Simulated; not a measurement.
# Run report: GeCl₄, single-point calculation

System: GeCl₄.
Method: RKS PBE-D4/def2-TZVPP.

The geometry comes from this level: PBE0-D4/def2-TZVP.

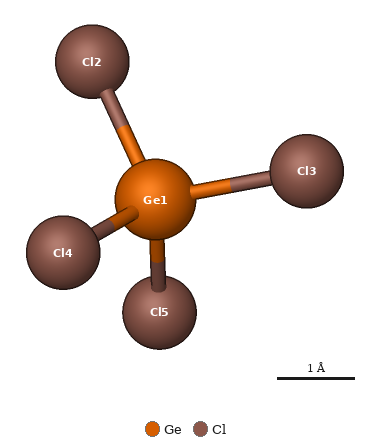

Figure 1. The input geometry (ball-and-stick view, seen at a tilt; atoms are numbered from 1 in the order of the input). Sticks mark near contacts. Bond lengths as drawn: Cl–Ge 2.12 Å.

## The input
```yaml
crystal:
  periodic: [false, false, false]
  atoms:
    - {symbol: Ge, position_ang: [0.787452, -0.840282, -0.539504]}
    - {symbol: Cl, position_ang: [-1.262976, -0.653525, -1.026547]}
    - {symbol: Cl, position_ang: [1.281304, 0.547689, 0.979566]}
    - {symbol: Cl, position_ang: [1.173106, -2.804034, 0.146970]}
    - {symbol: Cl, position_ang: [1.958660, -0.451375, -2.258026]}
basis:
  gaussian: {orbitals: def2-TZVPP}
hamiltonian: {xc: pbe, dispersion: d4}
```

Run as:
```bash
dft run in.yaml --threads 8 --pin off --events-out ev --progress --plain --max-ram 19148MiB
```

## Log
```
Functional definition: PBE
  name "PBE"
  cite "Perdew, Burke & Ernzerhof, Phys. Rev. Lett. 77, 3865 (1996) doi:10.1103/PhysRevLett.77.3865"
  parent pbe
  parameter kappa = 0.804
  parameter beta = 0.06672455060314922
  exchange = pbe_x(kappa = kappa, mu = beta*pi^2/3)
  correlation = pbe_c(beta = beta)
1534 factors; their error is unknown
mean field evaluation 1: about -106584.7944 eV, gradient 3.3e1 eV
mean field evaluation 2: about -106583.0165 eV, gradient 5.2e1 eV
mean field evaluation 4: about -106586.3227 eV, gradient 1.3e0 eV
mean field evaluation 8: about -106586.2850 eV, gradient 1.3e-2 eV
mean field -106586.28500001 eV, -3916.9737269716 hartree, gradient 1.6e-5 eV, S^2 0.000000; 0 other end points of the search recorded, 0 dependent functions left out
reference -106586.28503931 eV, -3916.9737284157 hartree; 50, 50 occupied and 166, 166 virtual orbitals, 1534 factors
Total energy: -106586.54038224 eV, -3916.9831120956 hartree
```

## Summary

```csv
quantity,value
outcome,converged
total energy,−106586.5404 eV
mean-field energy,−106586.2850 eV
dispersion energy,−0.2553 eV
SCF solution under orbital rotations,stable
hardware,"8 threads of Arm Neoverse V2, 23 GiB of memory available, shared host"
wall time,0.9 s (CPU time 5.7 s)
peak memory,0.56 GiB
```
